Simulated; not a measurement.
## Single-point calculation of SiO2

System: SiO2 (P6₃22, 12 atoms in the cell).
Method: DFT LDA, scalar-relativistic, plane waves, PAW, no spin polarisation.

The structure derives from a Materials Project entry.

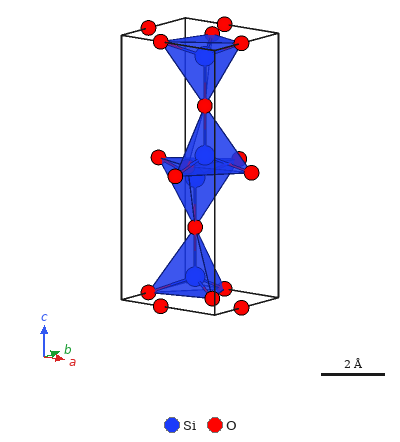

**Figure 1.** The structure as given in the input (polyhedral view of the cell of the calculation, seen slightly off an axis; polyhedra are completed across the faces of the cell). An atom can appear more than once, as a periodic image.

## Summary

```tsv
quantity	value
outcome	converged
space group (tolerance 0.01 Å)	P6₃22 (182)
electrons treated	64
free energy	−6890.6662 eV
Fermi energy	2.977 eV
gap on the k-point mesh	5.41 eV
pressure	−1.44 GPa
largest force (length of the vector)	0.058 eV/Å
hardware	4 threads of Oxide Virtual Turin-like (Zen 5), 32 GiB of memory available, shared host
wall time	1.2 s (CPU time 4.1 s)
peak memory	0.5 GiB
```

## Input file
```yaml
crystal:
  lattice:
    - [5.0690738885, 0.0, 0.0]
    - [-2.5345369442, 4.3899467611, 0.0]
    - [0.0, 0.0, 8.55848854]
  atoms:
    - { symbol: Si, position: [0.66666667, 0.33333333, 0.9371258] }
    - { symbol: Si, position: [0.66666667, 0.33333333, 0.5628742] }
    - { symbol: Si, position: [0.33333333, 0.66666667, 0.0628742] }
    - { symbol: Si, position: [0.33333333, 0.66666667, 0.4371258] }
    - { symbol: O, position: [0.0, 0.42125874, 0.0] }
    - { symbol: O, position: [0.42125874, 0.42125874, 0.5] }
    - { symbol: O, position: [0.57874126, 0.0, 0.5] }
    - { symbol: O, position: [0.57874126, 0.57874126, 0.0] }
    - { symbol: O, position: [0.0, 0.57874126, 0.5] }
    - { symbol: O, position: [0.66666667, 0.33333333, 0.75] }
    - { symbol: O, position: [0.33333333, 0.66666667, 0.25] }
    - { symbol: O, position: [0.42125874, 0.0, 0.0] }
basis:
  ecutwfc: 420
kpoints:
  mp_grid: { grid: [6, 6, 2] }
hamiltonian:
  xc: lda
scf:
  occupations: { method: gaussian, width: 0.1 }
output:
  forces: true
  stress: true
  eigenvalues: true
```

Run as:
```bash
dft run input.yaml --threads 4 --pin off --max-ram 12288MiB --backend cpu --events-out ev --progress --plain --runs-dir out
```

## Log
```
Engine: dft, x86_64-unknown-linux-gnu
Pseudopotentials: kind: paw
Pseudopotential: Si, paw, valence charge 4, recommended cutoff 420 eV (normal), Si.paw
Pseudopotential: O, paw, valence charge 6, recommended cutoff 420 eV (normal), O.paw
Functional definition: SPW92
  exchange = slater_x
  correlation = pw_c
Crystal: 12 atoms, lattice volume = 190.452 Å³
Basis set: ecut = 420 eV, 3755 PW (Γ)
Bands: 44, of which v1, the nominal top of the filled ones, is band 32 counted from 1 (31 counted from 0)
Symmetry: 12 space group operations
Space group: P6322 (ITA 182), of the structure as read, at distance tolerance 5.8e-5 Å
k-points: 14 of 72
Non-local potential: Si, projectors of the file, l = 0: 2, l = 1: 2, l = 2: 2
Non-local potential: O, projectors of the file, l = 0: 2, l = 1: 2, l = 2: 1
PAW form: soft (Blöchl's): semilocal exchange-correlation on the pseudo side does not see the compensation charge
PAW frozen core: Si, regenerated for the run's functional, and the local potential with it (the file was generated under x = pbe(κ = 0.804, μ = 0.2195149727645171), c = pbe(β = 0.06672455060314922))
PAW frozen core: O, regenerated for the run's functional, and the local potential with it (the file was generated under x = pbe(κ = 0.804, μ = 0.2195149727645171), c = pbe(β = 0.06672455060314922))
PAW one-centre angular grid: Si, 110 points (default); XC on 64 Gauss nodes
PAW one-centre angular grid: O, 110 points (default); XC on 64 Gauss nodes
Initial density: superposition of atomic densities (neutral atoms: chi_scale 0, normalization atom), corrected by the library's trained network
Initial wavefunctions: pseudopotential atomic-orbital guess
Functional: x = slater, c = lda
SCF iter   1: F=—  HF=-6890.737497 eV  |F-HF|=—  |Δ(HF+E_count)|=         —  Δρ=1.20e-2  dr2=2.44e-1  ethr=1.77e-3  ⟨swp⟩=7.4  Hψ=3328  notcnv=0  defer=5
preconditioner: auto → Resta (q_TF=auto, 2.275 Å⁻¹)  ε∞=2.8  [insulator: Δε(μ)=5.227 eV  Ē_g=16.184 eV  σ=0.100 eV  W_gap=1.00  n_scr=36 (ndim 8)  ℏωp=21.5 eV  f_vac=0.290  D(μ)=0.00/eV (n_scr^D=0)  ε∞_Penn≈2.8]
SCF iter   2: F=—  HF=-6890.668806 eV  |F-HF|=—  |Δ(HF+E_count)|=   6.87e-2  Δρ=3.24e-3  dr2=6.07e-3  ethr=3.81e-4  ⟨swp⟩=2.0  Hψ=1164  notcnv=0  defer=67
SCF iter   3: F=—  HF=-6890.666916 eV  |F-HF|=—  |Δ(HF+E_count)|=   1.89e-3  Δρ=1.39e-3  dr2=1.92e-3  ethr=9.48e-6  ⟨swp⟩=2.9  Hψ=1099  notcnv=0  defer=25
automatic band count: iteration 3 solves 41 bands in place of 44: the levels show a gap, and the empty bands left out lie too high to hold charge; the band table lists the bands solved (type scf.n_extra_bands for more)
SCF iter   4: F=—  HF=-6890.666335 eV  |F-HF|=—  |Δ(HF+E_count)|=   5.82e-4  Δρ=4.94e-4  dr2=2.89e-4  ethr=3.00e-6  ⟨swp⟩=1.0  Hψ=549  notcnv=0  defer=25
SCF iter   5: F=—  HF=-6890.666260 eV  |F-HF|=—  |Δ(HF+E_count)|=   7.52e-5  Δρ=1.04e-4  dr2=1.58e-5  ethr=4.51e-7  ⟨swp⟩=2.0  Hψ=866  notcnv=0  defer=25
SCF iter   6: F=—  HF=-6890.666160 eV  |F-HF|=—  |Δ(HF+E_count)|=   9.96e-5  Δρ=2.06e-5  dr2=8.05e-7  ethr=2.47e-8  ⟨swp⟩=2.0  Hψ=893  notcnv=0  defer=25
SCF iter   7: F=-6890.666161 eV  HF=-6890.666161 eV  |F-HF|=8.15e-8  |Δ(HF+E_count)|=   6.37e-7  Δρ=3.93e-6  dr2=3.02e-8  ethr=1.56e-10  ⟨swp⟩=11.0  Hψ=2885  notcnv=0
SCF 1 converged in 7 iterations: F = -6890.666161 eV  dr2 = 3.02e-8
  greatest PAW one-centre occupation: 0.856 electrons in one spin orbital (limit 2), on the O atom at site 11 (counted from 0), in its partial waves of l = 0
SCF converged after 7 iterations
Free energy (F): -6890.666161 eV
Harris-Foulkes:  -6890.666161 eV  (|F-HF|=8.15e-8)
Internal energy: -6890.666161 eV  (E = F + TS)
E sigma→0 (E₀):  -6890.666161 eV
Fermi energy:    2.977413 eV
--- Per-component energies (eV) ---
  E_band       = -425.234071
  E_kinetic    = 1601.838779
  E_local      = -4980.502140  (includes V_loc(G=0)·N_el)
  E_nonlocal   = 501.802607
  E_hartree    = 1854.337454
  E_xc         = -801.895819
  E_vxc        = -938.313460  (∫ρ·V_xc dr)
  E_paw        = -3132.837637  (= ΣΔE_a)
  E_vpaw       = -318.756239  (= ΣTr[D̂ρ^β])
  E_aug_tail   = 0.021326  (compensation charges beyond the density's cutoff)
  E_ewald      = -1934.543426
  E_core_change = 1.112695  (= ΣΔE_core)
  E_smearing   = -0.000000  (= −TS)
  E_closure    = 0.000000  (closes the sum)
  Σ components = -6890.666161   (vs F -6890.666161, Δ=0.00e0)
--- Forces (eV/Å), atoms counted from 1 ---
  atom   1  Si    -0.00000000     0.00000000     0.02379076
  atom   2  Si     0.00000000     0.00000000    -0.02379076
  atom   3  Si    -0.00000000    -0.00000000    -0.02379076
  atom   4  Si     0.00000000    -0.00000000     0.02379076
  atom   5  O     -0.02897482     0.05018586     0.00000000
  atom   6  O      0.02897482     0.05018586    -0.00000000
  atom   7  O     -0.05794964     0.00000000    -0.00000000
  atom   8  O     -0.02897482    -0.05018586    -0.00000000
  atom   9  O      0.02897482    -0.05018586     0.00000000
  atom  10  O     -0.00000000     0.00000000    -0.00000000
  atom  11  O      0.00000000    -0.00000000     0.00000000
  atom  12  O      0.05794964    -0.00000000     0.00000000
  max |Σ_I F_I| component: 2.78e-17 eV/Å
--- Stress (GPa, compression-positive) ---
       -1.470636      -0.000000       0.000000
       -0.000000      -1.470636       0.000000
        0.000000       0.000000      -1.375016
  P = ⅓ Tr σ = -1.4388 GPa (-14.388 kbar)
--- Band table (eV; the first three rows and the last of 14) ---
  k-point 0: bands = ["-18.9138", "-18.4990", "-17.4726", "-16.7877", "-16.7733", "-16.7733", "-16.7607", "-16.7607", "-9.5366", "-8.2807", "-6.3063", "-5.5861", "-5.5555", "-5.5555", "-5.3578", "-5.3578", "-2.8122", "-2.3335", "-2.3335", "-1.9999", "-1.9999", "-1.7338", "-1.6597", "-1.6597", "-1.6398", "-1.6398", "-0.5554", "-0.5554", "-0.4071", "-0.3591", "0.2549", "0.2549", "5.6811", "7.9570", "8.3388", "8.9179", "9.4188", "9.4188", "9.9066", "10.2243", "10.2243"]
  k-point 1: bands = ["-18.7457", "-18.7457", "-17.0963", "-17.0963", "-16.7689", "-16.7689", "-16.7652", "-16.7652", "-8.9932", "-8.9932", "-5.8566", "-5.8566", "-5.5435", "-5.5435", "-5.3683", "-5.3683", "-2.2996", "-2.2996", "-2.2359", "-2.2359", "-2.1684", "-2.1684", "-1.6449", "-1.6449", "-1.6413", "-1.6413", "-0.3795", "-0.3795", "-0.3395", "-0.3395", "0.0898", "0.0898", "6.4658", "6.4658", "9.3022", "9.3022", "9.5007", "9.5007", "9.7719", "9.7719", "10.5494"]
  k-point 2: bands = ["-18.8394", "-18.4165", "-17.5658", "-16.8964", "-16.7915", "-16.7872", "-16.7799", "-16.7665", "-9.3367", "-8.0909", "-6.5502", "-5.6541", "-5.5622", "-5.4456", "-5.2721", "-5.2349", "-2.8189", "-2.4113", "-2.3346", "-2.0993", "-1.9937", "-1.8762", "-1.7649", "-1.7170", "-1.5221", "-1.5022", "-0.8660", "-0.6162", "-0.4039", "-0.3003", "0.1146", "0.2454", "6.0368", "8.3150", "8.4603", "8.9966", "9.3185", "9.4980", "10.0284", "10.0291", "10.2843"]
  k-point 13: bands = ["-18.2381", "-18.2381", "-17.7453", "-17.7453", "-16.8084", "-16.8084", "-16.7998", "-16.7998", "-7.9742", "-7.9742", "-6.6947", "-6.6947", "-5.1862", "-5.1862", "-5.0091", "-5.0091", "-2.8338", "-2.8338", "-2.5926", "-2.5926", "-2.0148", "-2.0148", "-1.8314", "-1.8314", "-1.1887", "-1.1887", "-0.9756", "-0.9756", "-0.4185", "-0.4185", "-0.2706", "-0.2706", "8.7195", "8.7195", "8.9135", "8.9135", "9.0256", "9.0256", "10.2642", "10.2642", "10.5567"]
```

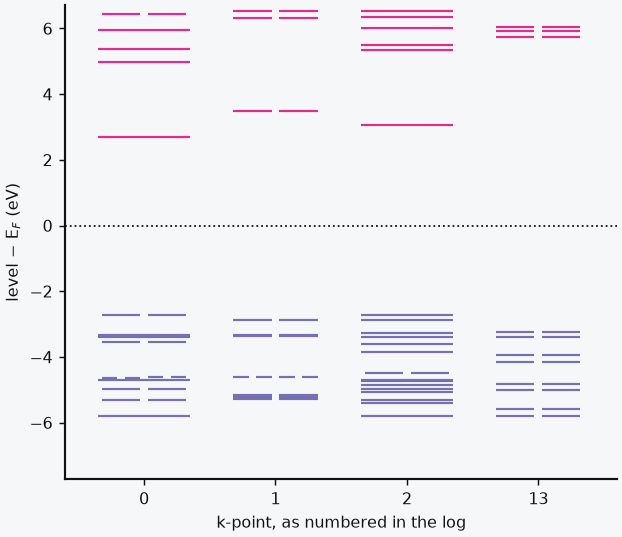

**Figure 2.** Kohn–Sham levels near the Fermi level (dotted) at the few k-points that the log prints; levels within 0.02 eV of each other stand side by side. Among these points the highest filled and lowest empty levels are 5.43 eV apart; the gap on the full mesh, 5.41 eV, has an edge at a point that isn't printed.
